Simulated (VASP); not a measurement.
# A VASP study of FeAs (Westerveldite) (LDA + U): structure first, properties next, part 4 of 9

How well does LDA + U reproduce what experiment finds for FeAs (Westerveldite)? The cell is relaxed first, and properties follow on it. The start is a cell from a database of measured crystal structures.

VASP 6.6.1; LDA, DFT+U (Fe d 5 eV), spin-polarised from a ferromagnetic start; plane waves and PAW (Fe, As).

Still holding for the runs below: The magnetic state follows from one typed start and may not be the lowest. Experiment finds antiferromagnetic order in this phase (below 69.6 K, arxiv:1012.5311), so this ferromagnetic run describes another state. The k-mesh is coarse for a metal.

So far. Step 2 (Relaxing cell and atoms (LDA + U)): It ends with a largest force of 0.010 eV/Å and a pressure of -0.01 GPa. The volume lies +11.0 % from that of the database's start. Step 3 (Second relaxation): It ends with a largest force of 0.009 eV/Å and a pressure of -0.03 GPa. The relaxed cell has a, b, c = 5.714, 3.554, 6.055 Å (conventional setting).

The database entry behind the starting cell differs from later determinations by our own check (old inner coordinates), so it need not match the best structure at ambient conditions.

## 4. Single point with fields (LDA + U)

The relaxed cell gets a fresh self-consistent run, on a basis set for its own volume, to fix the density and to check the remaining stress.

Input file INCAR:

```
SYSTEM = FeAs
PREC = Accurate
ENCUT = 400
EDIFF = 1E-06
NELM = 100
ISMEAR = 0
SIGMA = 0.05
LREAL = .FALSE.
ALGO = Normal
GGA = CA
NBANDS = 45
ISPIN = 2
MAGMOM = 3 3 3 3 0 0 0 0
LDAU = .TRUE.
LDAUTYPE = 2
LDAUL = 2 -1
LDAUU = 5 0
LDAUJ = 0 0
LDAUPRINT = 1
LASPH = .TRUE.
LMAXMIX = 4
LORBIT = 11
LWAVE = .FALSE.
LCHARG = .TRUE.
ISIF = 2
LELF = .TRUE.
LVHAR = .TRUE.
```

Input file POSCAR:

```
FeAs
1.0
    5.7143988984      0.0000000000      0.0000000000
    0.0000000000      3.5539098179      0.0000000000
    0.0000000000      0.0000000000      6.0547204934
Fe As
4 4
Direct
    0.9890380728      0.7500000000      0.1942537985
    0.0109619272      0.2500000000      0.8057462015
    0.5109619272      0.2500000000      0.6942537985
    0.4890380728      0.7500000000      0.3057462015
    0.8061641613      0.7500000000      0.5828308464
    0.1938358387      0.2500000000      0.4171691536
    0.6938358387      0.2500000000      0.0828308464
    0.3061641613      0.7500000000      0.9171691536
```

Input file KPOINTS:

```
Automatic mesh
0
Gamma
4 6 4
0 0 0
```

PAW data sets: Fe and As (LDA family, release 64).

On the command line:

```bash
> mpirun -np 4 vasp_std
```

The log of the run:

```text
[banner, memory and clock lines left out]
running    4 mpi-ranks, on    1 nodes
 distrk:  each k-point on    4 cores,    1 groups
 distr:  one band on    1 cores,    4 groups

 POSCAR found type information on POSCAR FeAs
 POSCAR found :  2 types and       8 ions
 LDA part: xc-table for (Slater(with rela. corr.)+CA(PZ))
 , standard interpolation
|                                                                             |
|           W    W    AA    RRRRR   N    N  II  N    N   GGGG   !!!           |
|           W    W   A  A   R    R  NN   N  II  NN   N  G    G  !!!           |
|           W    W  A    A  R    R  N N  N  II  N N  N  G       !!!           |
|           W WW W  AAAAAA  RRRRR   N  N N  II  N  N N  G  GGG   !            |
|           WW  WW  A    A  R   R   N   NN  II  N   NN  G    G                |
|           W    W  A    A  R    R  N    N  II  N    N   GGGG   !!!           |
|                                                                             |
|     The number of bands has been changed from the values supplied in        |
|     The orbitals not found in the WAVECAR file will be initialized with     |
|     random numbers, which is usually adequate. For correlated               |
|     calculations, however, you should redo the groundstate calculation.     |
|     I found NBANDS = 45. Now, NBANDS = 48.                                  |
|                                                                             |

 POSCAR, INCAR and KPOINTS ok, starting setup
 FFT: planning ... GRIDC
 FFT: planning ... GRID_SOFT
 FFT: planning ... GRID
 WAVECAR not read
 entering main loop
       N       E                     dE             d eps       ncg     rms          rms(c)
DAV:   1     0.360523614403E+03    0.36052E+03   -0.17044E+04  6912   0.937E+02
DAV:   2    -0.103178822038E+02   -0.37084E+03   -0.34456E+03  6968   0.254E+02
DAV:   3    -0.460184107875E+02   -0.35701E+02   -0.33209E+02  8136   0.945E+01
DAV:   4    -0.472135777547E+02   -0.11952E+01   -0.11849E+01  8528   0.170E+01
DAV:   5    -0.472362016178E+02   -0.22624E-01   -0.22618E-01  8176   0.206E+00    0.277E+01
DAV:   6    -0.476057196991E+02   -0.36952E+00   -0.46821E+01  8496   0.994E+01    0.336E+01
DAV:   7    -0.429717352540E+02    0.46340E+01   -0.16158E+01  8432   0.577E+01    0.100E+01
DAV:   8    -0.434494829901E+02   -0.47775E+00   -0.17163E+00  9640   0.670E+00    0.604E+00
DAV:   9    -0.437004327746E+02   -0.25095E+00   -0.17106E+00 10808   0.777E+00    0.283E+00
DAV:  10    -0.438739471780E+02   -0.17351E+00   -0.34730E-01  9816   0.302E+00    0.232E+00
DAV:  11    -0.441193377061E+02   -0.24539E+00   -0.60109E-01 10232   0.473E+00    0.147E+00
DAV:  12    -0.442416806146E+02   -0.12234E+00   -0.25510E-01  9912   0.317E+00    0.712E-01
DAV:  13    -0.442584729534E+02   -0.16792E-01   -0.34729E-02  8552   0.159E+00    0.318E-01
DAV:  14    -0.442591768382E+02   -0.70388E-03   -0.82381E-03  8368   0.738E-01    0.189E-01
DAV:  15    -0.442608616385E+02   -0.16848E-02   -0.23064E-03 10016   0.316E-01    0.101E-01
DAV:  16    -0.442612466423E+02   -0.38500E-03   -0.63452E-04  9976   0.175E-01    0.555E-02
DAV:  17    -0.442613881988E+02   -0.14156E-03   -0.22756E-04  9728   0.110E-01    0.362E-02
DAV:  18    -0.442614942212E+02   -0.10602E-03   -0.29417E-04 10232   0.122E-01    0.273E-02
DAV:  19    -0.442615542937E+02   -0.60072E-04   -0.14719E-04 10416   0.865E-02    0.153E-02
DAV:  20    -0.442615744678E+02   -0.20174E-04   -0.86651E-05  9952   0.612E-02    0.872E-03
DAV:  21    -0.442615781020E+02   -0.36342E-05   -0.17588E-05  7848   0.266E-02    0.368E-03
DAV:  22    -0.442615787895E+02   -0.68750E-06   -0.30028E-06  4936   0.103E-02
   1 F= -.44261579E+02 E0= -.44259933E+02  d E =-.329207E-02  mag=    11.7873
```

Wall time 44 s (4 MPI ranks of Intel Xeon 6975P-C (Granite Rapids), shared host); peak memory 0.72 GiB; 2.8 min of CPU time.

From OUTCAR (step 4):

```text
  LATTYP: Found a simple orthorhombic cell.
 ALAT       =     3.5539098179
 B/A-ratio  =     1.6079189375
 C/A-ratio  =     1.7036787098

 Found     36 irreducible k-points:

   k-points           NKPTS =     36   k-points in BZ     NKDIM =     36   number of bands    NBANDS=     48

   ENCUT  =  400.0 eV  29.40 Ry    5.42 a.u.   9.32  5.80  9.87*2*pi/ulx,y,z

   NELECT =      52.0000    total number of electrons

atom =   1  type =  1  l = 2

 onsite density matrix

spin component  1

  0.9312  0.0015  0.0000  0.0000  0.0000
  0.0015  0.9399  0.0000 -0.0000  0.0000
  0.0000  0.0000  0.9447  0.0103 -0.0063
  0.0000 -0.0000  0.0103  0.9349  0.0075
  0.0000  0.0000 -0.0063  0.0075  0.9507

spin component  2

  0.5512 -0.2714 -0.0000  0.0000  0.0000
 -0.2714  0.6256 -0.0000  0.0000 -0.0000
 -0.0000 -0.0000  0.1242 -0.0704 -0.0322
  0.0000  0.0000 -0.0704  0.1753 -0.0010
  0.0000 -0.0000 -0.0322 -0.0010  0.1267

 occupancies and eigenvectors

  o =  0.0631  v =  0.0000  0.0000  0.0000  0.0000  0.0000  0.0000  0.0000 -0.7749 -0.4895 -0.3998      0.0000  0.0000  0.0000  0.0000  0.0000  0.0000  0.0000  0.0000  0.0000  0.0000
  o =  0.1352  v =  0.0000  0.0000  0.0000  0.0000  0.0000  0.0000 -0.0000  0.2263  0.3758 -0.8987      0.0000  0.0000  0.0000  0.0000  0.0000  0.0000  0.0000  0.0000  0.0000  0.0000
  o =  0.2279  v =  0.0000  0.0000  0.0000  0.0000  0.0000  0.0000  0.0000 -0.5901  0.7869  0.1805      0.0000  0.0000  0.0000  0.0000  0.0000  0.0000  0.0000  0.0000  0.0000  0.0000
  o =  0.3145  v =  0.0000  0.0000  0.0000  0.0000  0.0000 -0.7536 -0.6573 -0.0000  0.0000  0.0000      0.0000  0.0000  0.0000  0.0000  0.0000  0.0000  0.0000  0.0000  0.0000  0.0000
  o =  0.8623  v =  0.0000  0.0000  0.0000  0.0000  0.0000  0.6573 -0.7536 -0.0000  0.0000  0.0000      0.0000  0.0000  0.0000  0.0000  0.0000  0.0000  0.0000  0.0000  0.0000  0.0000
  o =  0.9248  v =  0.0000 -0.0000 -0.5138  0.7824 -0.3519  0.0000  0.0000  0.0000  0.0000  0.0000      0.0000  0.0000  0.0000  0.0000  0.0000  0.0000  0.0000  0.0000  0.0000  0.0000
  o =  0.9310  v =  0.9855 -0.1698 -0.0000 -0.0000  0.0000  0.0000  0.0000  0.0000  0.0000  0.0000      0.0000  0.0000  0.0000  0.0000  0.0000  0.0000  0.0000  0.0000  0.0000  0.0000
  o =  0.9402  v = -0.1698 -0.9855 -0.0000 -0.0000  0.0000  0.0000  0.0000  0.0000  0.0000  0.0000      0.0000  0.0000  0.0000  0.0000  0.0000  0.0000  0.0000  0.0000  0.0000  0.0000
  o =  0.9508  v =  0.0000 -0.0000  0.7337  0.6134  0.2925  0.0000  0.0000  0.0000  0.0000  0.0000      0.0000  0.0000  0.0000  0.0000  0.0000  0.0000  0.0000  0.0000  0.0000  0.0000
  o =  0.9548  v =  0.0000  0.0000 -0.4447  0.1079  0.8891  0.0000  0.0000  0.0000  0.0000  0.0000      0.0000  0.0000  0.0000  0.0000  0.0000  0.0000  0.0000  0.0000  0.0000  0.0000

atom =   2  type =  1  l = 2

 onsite density matrix

spin component  1

spin component  2

  0.5512 -0.2714 -0.0000  0.0000 -0.0000
 -0.2714  0.6256 -0.0000  0.0000 -0.0000
 -0.0000 -0.0000  0.1242 -0.0704 -0.0322
  0.0000  0.0000 -0.0704  0.1753 -0.0010
 -0.0000 -0.0000 -0.0322 -0.0010  0.1267

 occupancies and eigenvectors

  o =  0.0631  v =  0.0000  0.0000  0.0000  0.0000  0.0000 -0.0000 -0.0000 -0.7749 -0.4895 -0.3998      0.0000  0.0000  0.0000  0.0000  0.0000  0.0000  0.0000  0.0000  0.0000  0.0000
  o =  0.1352  v =  0.0000  0.0000  0.0000  0.0000  0.0000  0.0000  0.0000 -0.2263 -0.3758  0.8987      0.0000  0.0000  0.0000  0.0000  0.0000  0.0000  0.0000  0.0000  0.0000  0.0000
  o =  0.2279  v =  0.0000  0.0000  0.0000  0.0000  0.0000 -0.0000 -0.0000 -0.5901  0.7869  0.1805      0.0000  0.0000  0.0000  0.0000  0.0000  0.0000  0.0000  0.0000  0.0000  0.0000
  o =  0.3145  v =  0.0000  0.0000  0.0000  0.0000  0.0000  0.7536  0.6573 -0.0000 -0.0000 -0.0000      0.0000  0.0000  0.0000  0.0000  0.0000  0.0000  0.0000  0.0000  0.0000  0.0000
  o =  0.8623  v =  0.0000  0.0000  0.0000  0.0000  0.0000 -0.6573  0.7536  0.0000 -0.0000 -0.0000      0.0000  0.0000  0.0000  0.0000  0.0000  0.0000  0.0000  0.0000  0.0000  0.0000
  o =  0.9248  v =  0.0000  0.0000 -0.5138  0.7824 -0.3519  0.0000  0.0000  0.0000  0.0000  0.0000      0.0000  0.0000  0.0000  0.0000  0.0000  0.0000  0.0000  0.0000  0.0000  0.0000
  o =  0.9310  v =  0.9855 -0.1698 -0.0000 -0.0000  0.0000  0.0000  0.0000  0.0000  0.0000  0.0000      0.0000  0.0000  0.0000  0.0000  0.0000  0.0000  0.0000  0.0000  0.0000  0.0000
  o =  0.9402  v = -0.1698 -0.9855  0.0000  0.0000  0.0000  0.0000  0.0000  0.0000  0.0000  0.0000      0.0000  0.0000  0.0000  0.0000  0.0000  0.0000  0.0000  0.0000  0.0000  0.0000
  o =  0.9508  v =  0.0000  0.0000  0.7337  0.6134  0.2925  0.0000  0.0000  0.0000  0.0000  0.0000      0.0000  0.0000  0.0000  0.0000  0.0000  0.0000  0.0000  0.0000  0.0000  0.0000
  o =  0.9548  v = -0.0000  0.0000 -0.4447  0.1079  0.8891  0.0000  0.0000  0.0000  0.0000  0.0000      0.0000  0.0000  0.0000  0.0000  0.0000  0.0000  0.0000  0.0000  0.0000  0.0000

atom =   3  type =  1  l = 2

 onsite density matrix

spin component  1

  0.9312 -0.0015  0.0000  0.0000  0.0000
 -0.0015  0.9399 -0.0000  0.0000 -0.0000
  0.0000 -0.0000  0.9447 -0.0103 -0.0063
  0.0000  0.0000 -0.0103  0.9349 -0.0075
  0.0000 -0.0000 -0.0063 -0.0075  0.9507

spin component  2

  0.5512  0.2714 -0.0000 -0.0000 -0.0000
  0.2714  0.6256 -0.0000 -0.0000  0.0000
[...]
o =  0.9548  v =  0.0000  0.0000 -0.4447 -0.1079  0.8891  0.0000  0.0000  0.0000  0.0000  0.0000      0.0000  0.0000  0.0000  0.0000  0.0000  0.0000  0.0000  0.0000  0.0000  0.0000

atom =   4  type =  1  l = 2

 onsite density matrix

spin component  1

  0.9312 -0.0015  0.0000 -0.0000  0.0000
 -0.0015  0.9399  0.0000  0.0000 -0.0000
  0.0000  0.0000  0.9447 -0.0103 -0.0063
 -0.0000  0.0000 -0.0103  0.9349 -0.0075
  0.0000 -0.0000 -0.0063 -0.0075  0.9507

spin component  2

  0.5512  0.2714 -0.0000  0.0000 -0.0000
  0.2714  0.6256 -0.0000 -0.0000  0.0000
 -0.0000 -0.0000  0.1242  0.0704 -0.0322
  0.0000 -0.0000  0.0704  0.1753  0.0010
 -0.0000  0.0000 -0.0322  0.0010  0.1267

 occupancies and eigenvectors

  o =  0.0631  v =  0.0000  0.0000  0.0000  0.0000  0.0000  0.0000 -0.0000 -0.7749  0.4895 -0.3998      0.0000  0.0000  0.0000  0.0000  0.0000  0.0000  0.0000  0.0000  0.0000  0.0000
  o =  0.1352  v =  0.0000  0.0000  0.0000  0.0000  0.0000  0.0000 -0.0000 -0.2263  0.3758  0.8987      0.0000  0.0000  0.0000  0.0000  0.0000  0.0000  0.0000  0.0000  0.0000  0.0000
  o =  0.2279  v =  0.0000  0.0000  0.0000  0.0000  0.0000  0.0000  0.0000 -0.5901 -0.7869  0.1805      0.0000  0.0000  0.0000  0.0000  0.0000  0.0000  0.0000  0.0000  0.0000  0.0000
  o =  0.3145  v =  0.0000  0.0000  0.0000  0.0000  0.0000 -0.7536  0.6573 -0.0000  0.0000 -0.0000      0.0000  0.0000  0.0000  0.0000  0.0000  0.0000  0.0000  0.0000  0.0000  0.0000
  o =  0.8623  v =  0.0000  0.0000  0.0000  0.0000  0.0000 -0.6573 -0.7536  0.0000 -0.0000  0.0000      0.0000  0.0000  0.0000  0.0000  0.0000  0.0000  0.0000  0.0000  0.0000  0.0000
  o =  0.9248  v =  0.0000 -0.0000 -0.5138 -0.7824 -0.3519  0.0000  0.0000  0.0000  0.0000  0.0000      0.0000  0.0000  0.0000  0.0000  0.0000  0.0000  0.0000  0.0000  0.0000  0.0000
  o =  0.9310  v = -0.9855 -0.1698  0.0000 -0.0000  0.0000  0.0000  0.0000  0.0000  0.0000  0.0000      0.0000  0.0000  0.0000  0.0000  0.0000  0.0000  0.0000  0.0000  0.0000  0.0000
  o =  0.9402  v =  0.1698 -0.9855  0.0000 -0.0000  0.0000  0.0000  0.0000  0.0000  0.0000  0.0000      0.0000  0.0000  0.0000  0.0000  0.0000  0.0000  0.0000  0.0000  0.0000  0.0000
  o =  0.9508  v =  0.0000 -0.0000 -0.7337  0.6134 -0.2925  0.0000  0.0000  0.0000  0.0000  0.0000      0.0000  0.0000  0.0000  0.0000  0.0000  0.0000  0.0000  0.0000  0.0000  0.0000
  o =  0.9548  v =  0.0000  0.0000  0.4447  0.1079 -0.8891  0.0000  0.0000  0.0000  0.0000  0.0000      0.0000  0.0000  0.0000  0.0000  0.0000  0.0000  0.0000  0.0000  0.0000  0.0000

 E-fermi :   6.4787

 spin component 1
 k-point     1 :       0.0000    0.0000    0.0000
  band No.  band energies     occupation
    ...
     26       2.7611      1.00000
     27       2.9216      1.00000
     28       3.6428      1.00000
     29       4.3613      1.00000
     30       5.3147      1.00000
     31       7.8846      0.00000
     32       7.8944      0.00000
     33       8.0359      0.00000
     34       8.2869      0.00000
     35       8.4141      0.00000
    ...

 k-point     2 :       0.2500    0.0000    0.0000
  band No.  band energies     occupation
    ...
     26       2.4245      1.00000
     27       2.8927      1.00000
     28       4.8764      1.00000
     29       4.9021      1.00000
     30       6.4426      0.84609
     31       6.6253      0.00002
     32       7.4551      0.00000
     33       7.8900      0.00000
     34       7.9906      0.00000
     35       8.3949      0.00000
    ...

 k-point     3 :       0.5000    0.0000    0.0000
  band No.  band energies     occupation
    ...
     26       2.3848      1.00000
     27       4.3517      1.00000
     28       4.3517      1.00000
     29       6.1268      1.00000
     30       6.1268      1.00000
     31       6.5851      0.00131
     32       6.5851      0.00131
     33       8.0079      0.00000
     34       8.0079      0.00000
     35       8.1877      0.00000
    ...

 k-point     4 :       0.0000    0.1667    0.0000
  band No.  band energies     occupation
    ...
     28       3.4200      1.00000
     29       4.5997      1.00000
     30       5.2660      1.00000
     31       5.7991      1.00000
     32       6.1452      1.00000
     33       6.9344      0.00000
     34       8.2996      0.00000
     35       8.3223      0.00000
     36       8.8479      0.00000
     37      10.1715      0.00000
    ...

  Total       -0.0132375     -0.0145306      0.0009185      0.0000000      0.0000000      0.0000000
  in kB       -0.1724831     -0.1893312      0.0119679      0.0000000      0.0000000      0.0000000
  external PRESSURE =      -0.1166155 kB  Pullay stress =       0.0000000 kB

  energy-cutoff  :      400.00
  volume of cell :      122.96
      direct lattice vectors                 reciprocal lattice vectors
     5.714398898  0.000000000  0.000000000     0.174996534  0.000000000  0.000000000
     0.000000000  3.553909818  0.000000000     0.000000000  0.281380241  0.000000000
     0.000000000  0.000000000  6.054720493     0.000000000  0.000000000  0.165160390

 POSITION                                       TOTAL-FORCE (eV/Angst)
 -----------------------------------------------------------------------------------
      5.65176      2.66543      1.17615        -0.000548      0.000000      0.005169
      0.06264      0.88848      4.87857         0.000548     -0.000000     -0.005169
      2.91984      0.88848      4.20351         0.000548      0.000000      0.005169
      2.79456      2.66543      1.85121        -0.000548      0.000000     -0.005169
      4.60674      2.66543      3.52888        -0.004094      0.000000      0.007789
      1.10766      0.88848      2.52584         0.004094      0.000000     -0.007789
      3.96485      0.88848      0.50152         0.004094     -0.000000      0.007789
      1.74954      2.66543      5.55320        -0.004094      0.000000     -0.007789
 -----------------------------------------------------------------------------------
    total drift:                                0.000000     -0.000000      0.000000

  FREE ENERGIE OF THE ION-ELECTRON SYSTEM (eV)
  ---------------------------------------------------
  free  energy   TOTEN  =       -44.2615787895 eV

  energy  without entropy=      -44.2582867195  energy(sigma->0) =      -44.25993275

[... 6 parts as in an earlier step ...]

[... 10 further parts left out ...]
```

With spin, VASP writes an ELF for each channel.

Numbers from this step:

| Item | Value |
| --- | --- |
| electronic steps | 22 |
| bands | 48 |
| pressure | -0.01166 GPa |

Valence electrons inside each PAW sphere by angular momentum. Sphere charges, by row:

```tsv
atom	s (e)	p (e)	d (e)	tot (e)
Fe1	0.385	0.452	6.278	7.115
Fe2	0.385	0.452	6.278	7.115
Fe3	0.385	0.452	6.278	7.115
Fe4	0.385	0.452	6.278	7.115
As5	1.256	1.516	0.056	2.828
As6	1.256	1.516	0.056	2.828
As7	1.256	1.516	0.056	2.828
As8	1.256	1.516	0.056	2.828
```

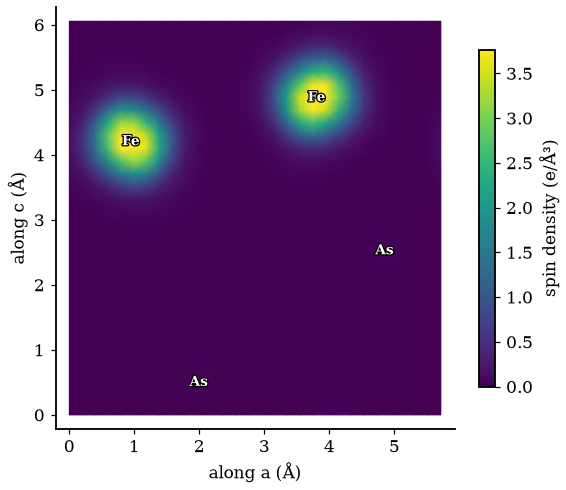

Spin density in the ac plane at fractional y = 0.250, with atoms of Fe and As within 0.2 Å of it. The map starts off the cell's origin, so that atoms lie inside it.

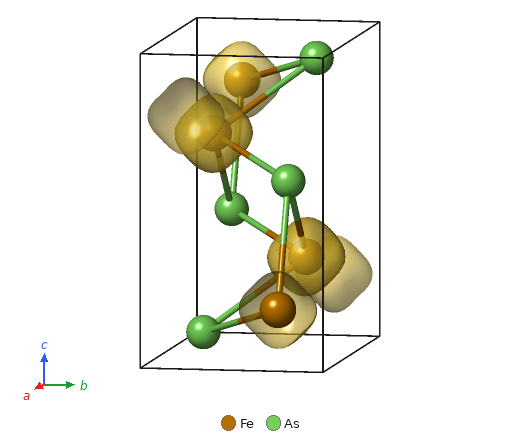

Surface of spin density = 0.59 e/Å³, which holds about 70 % of the integral of its size.

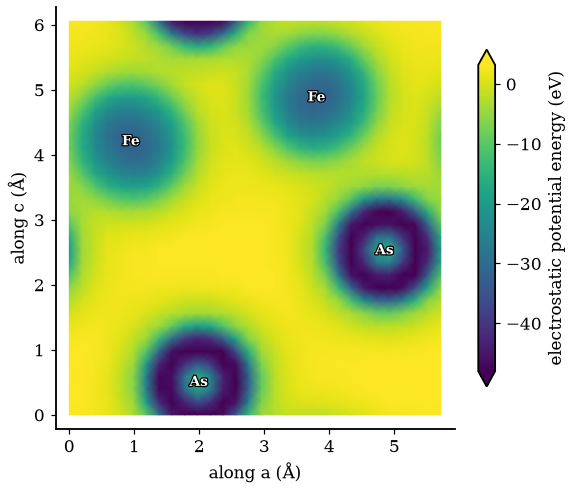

Electrostatic potential energy in the ac plane at fractional y = 0.250, with atoms of Fe and As within 0.2 Å of it. With pseudopotentials it is smooth inside the atoms' cores, unlike the true potential. The map starts off the cell's origin, so that atoms lie inside it.

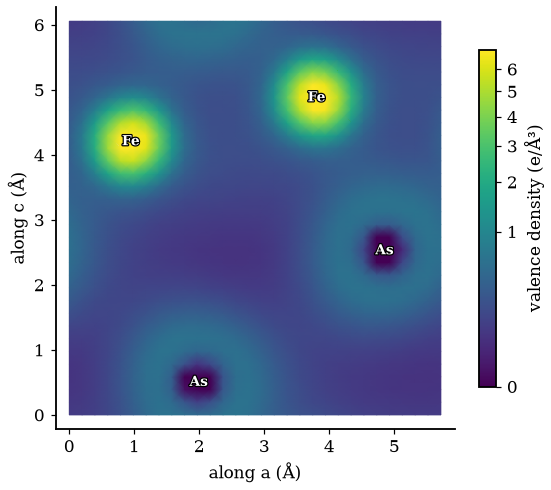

Valence density in the ac plane at fractional y = 0.250, with atoms of Fe and As within 0.2 Å of it. It is the smooth field of the valence electrons, not physical close to the nuclei. The map starts off the cell's origin, so that atoms lie inside it. The colour scale is stretched toward low values.

In this run the pressure is -0.01 GPa, small enough to go on.

(Part 4 of 9 ends here.)

[Lines on the potential files, build, host, timing and source positions are cut from VASP's logs without a mark.]

[Logs are printed without paths, hosts, clocks, repeated set-up lines and the standing remarks that a program may print on its own settings, such as how far it seeks lower states.]

[Hosts, paths, dates, database ids (printed as entryN), source tags and the programs' standing remarks are cut or masked in the printed files.]

[A measured line is paired with the nearest computed mode of its activity, which favours agreement.]

[In band tables of VASP the shares of atoms and orbitals are scaled to a sum of 1 inside the atoms' spheres.]
